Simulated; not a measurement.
# Band-structure calculation of KLuMo2O8 (part 1 of 2)

System: KLuMo2O8 (Pbcn, 48 atoms in the cell).
Method: DFT PBEsol, scalar-relativistic, plane waves, PAW, no spin polarisation.

The structure derives from an entry of the Crystallography Open Database.

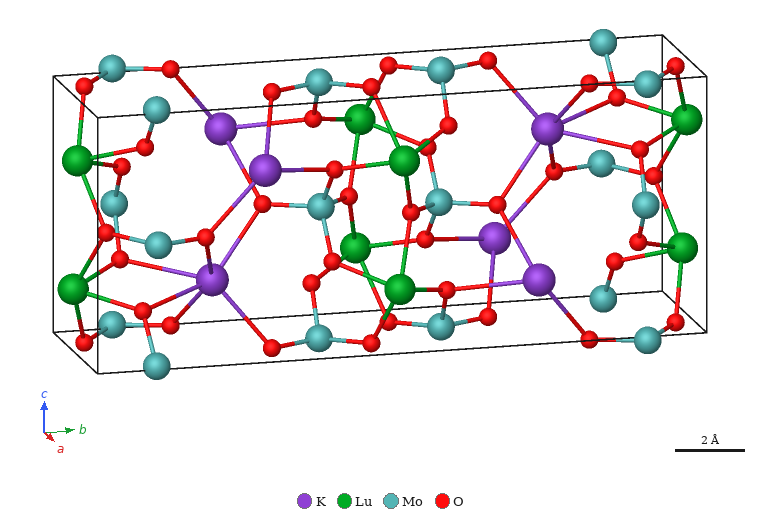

Fig. 1: The structure as given in the input (ball-and-stick view of the cell of the calculation, seen slightly off an axis). An atom can appear more than once, as a periodic image.

Input:
```yaml
crystal:
  lattice:
    - [5.0207265756, 0.0, 0.0]
    - [0.0, 18.5160331296, 0.0]
    - [0.0, 0.0, 7.7696974564]
  atoms:
    - { symbol: K, position: [0.5, 0.2247382533, 0.25] }
    - { symbol: K, position: [0.0, 0.2752617467, 0.75] }
    - { symbol: K, position: [0.5, 0.7752617467, 0.75] }
    - { symbol: K, position: [0.0, 0.7247382533, 0.25] }
    - { symbol: Lu, position: [0.0, 0.5035436182, 0.75] }
    - { symbol: Lu, position: [0.5, 0.9964563818, 0.25] }
    - { symbol: Lu, position: [0.0, 0.4964563818, 0.25] }
    - { symbol: Lu, position: [0.5, 0.0035436182, 0.75] }
    - { symbol: Mo, position: [0.5212157554, 0.4014913273, 0.5105483652] }
    - { symbol: Mo, position: [0.9787842446, 0.0985086727, 0.0105483652] }
    - { symbol: Mo, position: [0.0212157554, 0.0985086727, 0.4894516348] }
    - { symbol: Mo, position: [0.4787842446, 0.4014913273, 0.9894516348] }
    - { symbol: Mo, position: [0.4787842446, 0.5985086727, 0.4894516348] }
    - { symbol: Mo, position: [0.0212157554, 0.9014913273, 0.9894516348] }
    - { symbol: Mo, position: [0.9787842446, 0.9014913273, 0.5105483652] }
    - { symbol: Mo, position: [0.5212157554, 0.5985086727, 0.0105483652] }
    - { symbol: O, position: [0.3950163185, 0.3148384408, 0.5142492118] }
    - { symbol: O, position: [0.1049836815, 0.1851615592, 0.0142492118] }
    - { symbol: O, position: [0.8950163185, 0.1851615592, 0.4857507882] }
    - { symbol: O, position: [0.6049836815, 0.3148384408, 0.9857507882] }
    - { symbol: O, position: [0.6049836815, 0.6851615592, 0.4857507882] }
    - { symbol: O, position: [0.8950163185, 0.8148384408, 0.9857507882] }
    - { symbol: O, position: [0.1049836815, 0.8148384408, 0.5142492118] }
    - { symbol: O, position: [0.3950163185, 0.6851615592, 0.0142492118] }
    - { symbol: O, position: [0.2465198192, 0.4674254727, 0.4955814866] }
    - { symbol: O, position: [0.2534801808, 0.0325745273, 0.9955814866] }
    - { symbol: O, position: [0.7465198192, 0.0325745273, 0.5044185134] }
    - { symbol: O, position: [0.7534801808, 0.4674254727, 0.0044185134] }
    - { symbol: O, position: [0.7534801808, 0.5325745273, 0.5044185134] }
    - { symbol: O, position: [0.7465198192, 0.9674254727, 0.0044185134] }
    - { symbol: O, position: [0.2534801808, 0.9674254727, 0.4955814866] }
    - { symbol: O, position: [0.2465198192, 0.5325745273, 0.9955814866] }
    - { symbol: O, position: [0.7433417517, 0.4080019494, 0.6903623973] }
    - { symbol: O, position: [0.7566582483, 0.0919980506, 0.1903623973] }
    - { symbol: O, position: [0.2433417517, 0.0919980506, 0.3096376027] }
    - { symbol: O, position: [0.2566582483, 0.4080019494, 0.8096376027] }
    - { symbol: O, position: [0.2566582483, 0.5919980506, 0.3096376027] }
    - { symbol: O, position: [0.2433417517, 0.9080019494, 0.8096376027] }
    - { symbol: O, position: [0.7566582483, 0.9080019494, 0.6903623973] }
    - { symbol: O, position: [0.7433417517, 0.5919980506, 0.1903623973] }
    - { symbol: O, position: [0.7364098248, 0.4047057458, 0.3306603044] }
    - { symbol: O, position: [0.7635901752, 0.0952942542, 0.8306603044] }
    - { symbol: O, position: [0.2364098248, 0.0952942542, 0.6693396956] }
    - { symbol: O, position: [0.2635901752, 0.4047057458, 0.1693396956] }
    - { symbol: O, position: [0.2635901752, 0.5952942542, 0.6693396956] }
    - { symbol: O, position: [0.2364098248, 0.9047057458, 0.1693396956] }
    - { symbol: O, position: [0.7635901752, 0.9047057458, 0.3306603044] }
    - { symbol: O, position: [0.7364098248, 0.5952942542, 0.8306603044] }
basis:
  ecutwfc: 420
kpoints:
  mp_grid: { grid: [6, 2, 4] }
  band_path:
    path:
      - [[0.0, 0.0, 0.0], [0.5, 0.0, 0.0], [0.5, 0.5, 0.0], [0.0, 0.5, 0.0], [0.0, 0.0, 0.0], [0.0, 0.0, 0.5], [0.5, 0.0, 0.5], [0.5, 0.5, 0.5], [0.0, 0.5, 0.5], [0.0, 0.0, 0.5]]
      - [[0.5, 0.0, 0.0], [0.5, 0.0, 0.5]]
      - [[0.0, 0.5, 0.0], [0.0, 0.5, 0.5]]
      - [[0.5, 0.5, 0.0], [0.5, 0.5, 0.5]]
    npoints: 10
hamiltonian:
  xc: pbesol
scf:
  occupations: { method: gaussian, width: 0.02 }
  n_extra_bands: 120
output:
  forces: true
  stress: true
  eigenvalues: true
  populations: true
  dos: { projected: true, de: 0.02, nscf_kmesh: { grid: [9, 3, 6] } }
  bader: false
  write_density: true
  write_potential: true
  elf: true
  volumetric_format: npy
```

Launch command:
```bash
dft run input.yaml --threads 8 --pin off --max-ram 22528MiB --backend cpu --events-out ev --progress --plain --runs-dir out
```

The program's output:
```
Lu: projections on atomic orbitals take those of the free atom [Kr 4d10] 4f14 5s2 5p6 5d1 6s2, of charge +0.00 (hamiltonian.pseudopotentials.projection_atoms); the dataset's partial waves leave at most 5.1e-5 of an orbital's norm unspanned inside its sphere
scf.n_extra_bands = 120 over 220 filled bands (N_el = 440.0): the run solves 340 bands
Engine: dft, x86_64-unknown-linux-gnu
Pseudopotentials: kind: paw
Pseudopotential: K, paw, valence charge 9, recommended cutoff 420 eV (normal), K.paw
Pseudopotential: Lu, paw, valence charge 25, recommended cutoff 420 eV (normal), Lu.paw
Pseudopotential: Mo, paw, valence charge 14, recommended cutoff 420 eV (normal), Mo.paw
Pseudopotential: O, paw, valence charge 6, recommended cutoff 420 eV (normal), O.paw
Functional definition: PBEsol
  exchange = pbesol_x
  correlation = pbesol_c
Crystal: 48 atoms, lattice volume = 722.302 Å³
Basis set: ecut = 420 eV, 14173 PW (Γ), exchange–correlation on 72×250×108 points (8 copies of the dense FFT grid, shifted against one another)
Bands: 340, of which v1, the nominal top of the filled ones, is band 220 counted from 1 (219 counted from 0)
Symmetry: 8 space group operations
Space group: Pbcn (ITA 60), of the structure as read, at distance tolerance 9.0e-5 Å
k-points: 24 of 48
Non-local potential: K, projectors of the file, l = 0: 3, l = 1: 2, l = 2: 2
Non-local potential: Lu, projectors of the file, l = 0: 3, l = 1: 2, l = 2: 2, l = 3: 3
Non-local potential: Mo, projectors of the file, l = 0: 3, l = 1: 2, l = 2: 2, l = 3: 1
Non-local potential: O, projectors of the file, l = 0: 2, l = 1: 2, l = 2: 1
PAW form: soft (Blöchl's): semilocal exchange-correlation on the pseudo side does not see the compensation charge
PAW frozen core: K, regenerated for the run's functional, and the local potential with it (the file was generated under x = pbe(κ = 0.804, μ = 0.2195149727645171), c = pbe(β = 0.06672455060314922))
PAW frozen core: Lu, regenerated for the run's functional, and the local potential with it (the file was generated under x = pbe(κ = 0.804, μ = 0.2195149727645171), c = pbe(β = 0.06672455060314922))
PAW frozen core: Mo, regenerated for the run's functional, and the local potential with it (the file was generated under x = pbe(κ = 0.804, μ = 0.2195149727645171), c = pbe(β = 0.06672455060314922))
PAW frozen core: O, regenerated for the run's functional, and the local potential with it (the file was generated under x = pbe(κ = 0.804, μ = 0.2195149727645171), c = pbe(β = 0.06672455060314922))
PAW one-centre angular grid: K, 110 points (default); XC on 64 Gauss nodes
PAW one-centre angular grid: Lu, 590 points (default); XC on 64 Gauss nodes
PAW one-centre angular grid: Mo, 590 points (default); XC on 64 Gauss nodes
PAW one-centre angular grid: O, 110 points (default); XC on 64 Gauss nodes
Initial density: superposition of atomic densities (neutral atoms: chi_scale 0, normalization atom), corrected by the library's trained network
Initial wavefunctions: pseudopotential atomic-orbital guess
Functional: x = pbesol(κ = 0.804, μ = 0.12345679012345678), c = pbesol(β = 0.046)
SCF iter   1: F=—  HF=-121673.284960 eV  |F-HF|=—  |Δ(HF+E_count)|=         —  Δρ=1.45e-2  dr2=1.34e0  ethr=1.77e-3  ⟨swp⟩=7.4  Hψ=45352  notcnv=0  defer=916
preconditioner: auto → Resta (q_TF=auto, 2.512 Å⁻¹)  ε∞=3.7  [insulator: Δε(μ)=3.274 eV  Ē_g=16.024 eV  σ=0.020 eV  W_gap=1.00  n_scr=180 (ndim 8)  ℏωp=26.5 eV  f_vac=0.183  D(μ)=0.00/eV (n_scr^D=0)  ε∞_Penn≈3.7]
SCF iter   2: F=—  HF=-121673.074715 eV  |F-HF|=—  |Δ(HF+E_count)|=   2.10e-1  Δρ=6.55e-3  dr2=3.64e-1  ethr=3.04e-4  ⟨swp⟩=3.0  Hψ=13870  notcnv=0  defer=2622
SCF iter   3: F=—  HF=-121673.011701 eV  |F-HF|=—  |Δ(HF+E_count)|=   6.30e-2  Δρ=1.90e-3  dr2=1.84e-2  ethr=8.26e-5  ⟨swp⟩=3.1  Hψ=11119  notcnv=0  defer=2622
SCF iter   4: F=—  HF=-121673.009961 eV  |F-HF|=—  |Δ(HF+E_count)|=   1.74e-3  Δρ=9.50e-4  dr2=7.78e-3  ethr=4.18e-6  ⟨swp⟩=2.7  Hψ=11666  notcnv=0  defer=2622
SCF iter   5: F=—  HF=-121673.009393 eV  |F-HF|=—  |Δ(HF+E_count)|=   5.68e-4  Δρ=3.94e-4  dr2=8.13e-4  ethr=1.77e-6  ⟨swp⟩=2.0  Hψ=9917  notcnv=0  defer=2622
SCF iter   6: F=—  HF=-121673.009652 eV  |F-HF|=—  |Δ(HF+E_count)|=   2.59e-4  Δρ=1.47e-4  dr2=1.62e-4  ethr=1.85e-7  ⟨swp⟩=2.1  Hψ=10243  notcnv=0  defer=2622
SCF iter   7: F=—  HF=-121673.009674 eV  |F-HF|=—  |Δ(HF+E_count)|=   2.23e-5  Δρ=5.88e-5  dr2=2.32e-5  ethr=3.67e-8  ⟨swp⟩=2.0  Hψ=10112  notcnv=0  defer=2622
SCF iter   8: F=—  HF=-121673.009487 eV  |F-HF|=—  |Δ(HF+E_count)|=   1.87e-4  Δρ=2.35e-5  dr2=4.26e-6  ethr=5.27e-9  ⟨swp⟩=2.1  Hψ=11485  notcnv=0  defer=2622
SCF iter   9: F=—  HF=-121673.009492 eV  |F-HF|=—  |Δ(HF+E_count)|=   5.16e-6  Δρ=1.34e-5  dr2=1.38e-6  ethr=9.67e-10  ⟨swp⟩=2.2  Hψ=10809  notcnv=0  defer=2622
SCF iter  10: F=—  HF=-121673.009493 eV  |F-HF|=—  |Δ(HF+E_count)|=   4.58e-7  Δρ=4.42e-6  dr2=1.55e-7  ethr=3.14e-10  ⟨swp⟩=2.1  Hψ=10396  notcnv=0  defer=2622
SCF iter  11: F=-121673.009493 eV  HF=-121673.009493 eV  |F-HF|=1.12e-8  |Δ(HF+E_count)|=   2.29e-7  Δρ=2.79e-6  dr2=7.78e-8  ethr=2.27e-11  ⟨swp⟩=19.5  Hψ=89938  notcnv=0
SCF 1 converged in 11 iterations: F = -121673.009493 eV  dr2 = 7.78e-8
  greatest PAW one-centre occupation: 0.999 electrons in one spin orbital (limit 2), on the Mo atom at site 15 (counted from 0), in its partial waves of l = 0
```

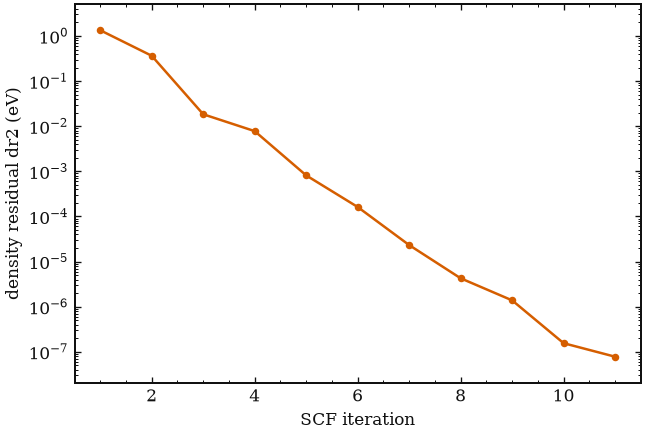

Fig. 2: Convergence of the self-consistent field: density residual dr2 against the SCF iteration. The residual falls at every step.

```
NSCF: frozen V_eff on 124 k-points
NSCF: frozen V_eff on 40 k-points
SCF converged after 11 iterations
Free energy (F): -121673.009493 eV
Harris-Foulkes:  -121673.009493 eV  (|F-HF|=1.12e-8)
Internal energy: -121673.009493 eV  (E = F + TS)
E sigma→0 (E₀):  -121673.009493 eV
Fermi energy:    7.612672 eV
--- Per-component energies (eV) ---
  E_band       = -3156.169708
  E_kinetic    = 11775.727481
  E_local      = -74438.727614  (includes V_loc(G=0)·N_el)
  E_nonlocal   = 5068.249747
  E_hartree    = 30961.055173
  E_xc         = -5174.882543
  E_vxc        = -6482.003213  (∫ρ·V_xc dr)
  E_paw        = -62079.538565  (= ΣΔE_a)
  E_vpaw       = -1001.621976  (= ΣTr[D̂ρ^β])
  E_aug_tail   = 0.078554  (compensation charges beyond the density's cutoff)
  E_ewald      = -27792.975544
  E_core_change = 8.003819  (= ΣΔE_core)
  E_smearing   = -0.000000  (= −TS)
  E_closure    = 0.000000  (closes the sum)
  Σ components = -121673.009493   (vs F -121673.009493, Δ=0.00e0)
--- Forces (eV/Å), atoms counted from 1 ---
  atom   1  K      0.00000000     0.00032382     0.00000000
  atom   2  K      0.00000000    -0.00032382     0.00000000
  atom   3  K      0.00000000    -0.00032382    -0.00000000
  atom   4  K      0.00000000     0.00032382    -0.00000000
  atom   5  Lu     0.00000000     0.00121218    -0.00000000
  atom   6  Lu     0.00000000    -0.00121218    -0.00000000
  atom   7  Lu     0.00000000    -0.00121218    -0.00000000
  atom   8  Lu     0.00000000     0.00121218    -0.00000000
  atom   9  Mo    -0.00013169    -0.00232883     0.00075629
  atom  10  Mo     0.00013169     0.00232883     0.00075629
  atom  11  Mo    -0.00013169     0.00232883    -0.00075629
  atom  12  Mo     0.00013169    -0.00232883    -0.00075629
  atom  13  Mo     0.00013169     0.00232883    -0.00075629
  atom  14  Mo    -0.00013169    -0.00232883    -0.00075629
  atom  15  Mo     0.00013169    -0.00232883     0.00075629
  atom  16  Mo    -0.00013169     0.00232883     0.00075629
  atom  17  O      0.00020076     0.00202675     0.00029380
  atom  18  O     -0.00020076    -0.00202675     0.00029380
  atom  19  O      0.00020076    -0.00202675    -0.00029380
  atom  20  O     -0.00020076     0.00202675    -0.00029380
  atom  21  O     -0.00020076    -0.00202675    -0.00029380
  atom  22  O      0.00020076     0.00202675    -0.00029380
  atom  23  O     -0.00020076     0.00202675     0.00029380
  atom  24  O      0.00020076    -0.00202675     0.00029380
  atom  25  O      0.00075519    -0.00004336     0.00034035
  atom  26  O     -0.00075519     0.00004336     0.00034035
  atom  27  O      0.00075519     0.00004336    -0.00034035
  atom  28  O     -0.00075519    -0.00004336    -0.00034035
  atom  29  O     -0.00075519     0.00004336    -0.00034035
  atom  30  O      0.00075519    -0.00004336    -0.00034035
  atom  31  O     -0.00075519    -0.00004336     0.00034035
  atom  32  O      0.00075519     0.00004336     0.00034035
  atom  33  O      0.00052860    -0.00026172    -0.00026680
  atom  34  O     -0.00052860     0.00026172    -0.00026680
  atom  35  O      0.00052860     0.00026172     0.00026680
  atom  36  O     -0.00052860    -0.00026172     0.00026680
  atom  37  O     -0.00052860     0.00026172     0.00026680
  atom  38  O      0.00052860    -0.00026172     0.00026680
  atom  39  O     -0.00052860    -0.00026172    -0.00026680
  atom  40  O      0.00052860     0.00026172    -0.00026680
  atom  41  O      0.00052810     0.00136081    -0.00021113
  atom  42  O     -0.00052810    -0.00136081    -0.00021113
  atom  43  O      0.00052810    -0.00136081     0.00021113
  atom  44  O     -0.00052810     0.00136081     0.00021113
  atom  45  O     -0.00052810    -0.00136081     0.00021113
  atom  46  O      0.00052810     0.00136081     0.00021113
  atom  47  O     -0.00052810     0.00136081    -0.00021113
  atom  48  O      0.00052810    -0.00136081    -0.00021113
  max |Σ_I F_I| component: 2.17e-19 eV/Å
--- Stress (GPa, compression-positive) ---
       -0.003848      -0.000000      -0.000000
       -0.000000       0.018845      -0.000000
       -0.000000      -0.000000      -0.016365
  P = ⅓ Tr σ = -0.0005 GPa (-0.005 kbar)
--- Band table (eV; the first three rows and the last of 24) ---
  k-point 0: bands = ["-54.9722", "-54.9722", "-54.9708", "-54.9708", "-54.9707", "-54.9707", "-54.9693", "-54.9693", "-47.2906", "-47.2906", ... 130 levels left out ..., "3.2831", "3.2994", "3.3599", "3.3619", "3.5263", "3.5314", "3.5691", "3.5883", "3.5890", "3.6039", "3.6072", "3.6691", "3.6900", "3.7041", "3.7117", "3.7668", "3.7835", "3.8450", "3.8847", "3.8920", "3.9213", "3.9268", "4.0193", "4.0237", "4.0244", "4.0255", "4.0774", "4.0782", "4.0935",
      "4.0941", "4.1071", "4.1171", "4.1259", "4.1282", "4.1452", "4.1485", "4.1662", "4.1710", "4.2466", "4.2539", "4.2936", "4.3260", "4.3397", "4.3683", "4.3695", "4.3843", "4.3900", "4.3993", "4.4657", "4.4791", "4.5254", "4.5780", "4.6497", "4.6612", "4.6614", "4.6643", "4.6771", "4.7107", "4.7727", "4.7880", "4.8074", "4.8663", "4.9217", "4.9280", "4.9869", "5.0276", "5.2499", "5.2975", "5.3043",
      "5.3291", "5.3323", "5.3546", "5.4042", "5.4048", "5.8490", "5.8527", "5.8641", "5.8757", "5.8777", "5.8806", "9.3447", "9.3797", "9.3941", "9.5001", "9.5687", "9.5733", "9.6782", "9.7885", "9.7898", "9.7906", "9.8059", "9.8068", "9.8453", "9.8648", "9.9409", "9.9685", "10.7896", "10.8684", "11.2965", "11.3735", "11.4508", "11.4535", "11.5026", "11.5207", "11.5266", "11.7785", "11.7802", "11.8145", "11.8180",
      "11.8846", "11.8992", "12.0085", "12.1494", "12.1689", "12.3912", "12.4020", "12.4135", "12.4268", "12.4406", "12.4458", "12.4862", "12.4949", "12.5441", "12.6308", "12.6789", "12.9737", "13.3035", "14.0775", "14.0872", "14.2273", "14.2372", "14.2774", "14.3337", "14.4314", "14.4321", "14.4944", "14.5246", "14.5840", "14.6213", "14.8114", "15.0774", "15.1294", "15.2332", "15.2398", "15.5210", "15.5339", "15.6421", "15.8155", "15.9409",
      "16.0563", "16.1362", "16.1905", "16.2212", "16.2212", "16.2832", "16.3934", "16.4328", "16.4399", "16.4433", "16.4944", "16.5079", "16.5211", "16.7739", "16.8626", "17.0476", "17.1183", "17.2026", "17.2130", "17.2382", "17.2967", "17.4107", "17.4108", "17.5035", "17.6981", "17.8209", "17.9660", "18.2810", "18.5578", "18.8399", "18.8897", "19.0921", "19.1952", "19.3655", "19.3991", "19.4300", "19.4423", "19.4656", "19.6872", "19.8446",
      "19.9060", "19.9318", "19.9880", "19.9894", "20.1184", "20.2336", "20.3144", "20.4000", "20.4423", "20.4697", "20.5940"]
```

The PBEsol single point behind this (48 atoms in its input) needed 17 min of wall time on 8 threads of AMD EPYC (Zen 3), with a peak memory of 14 GiB. The host was shared, and the program was a development build.
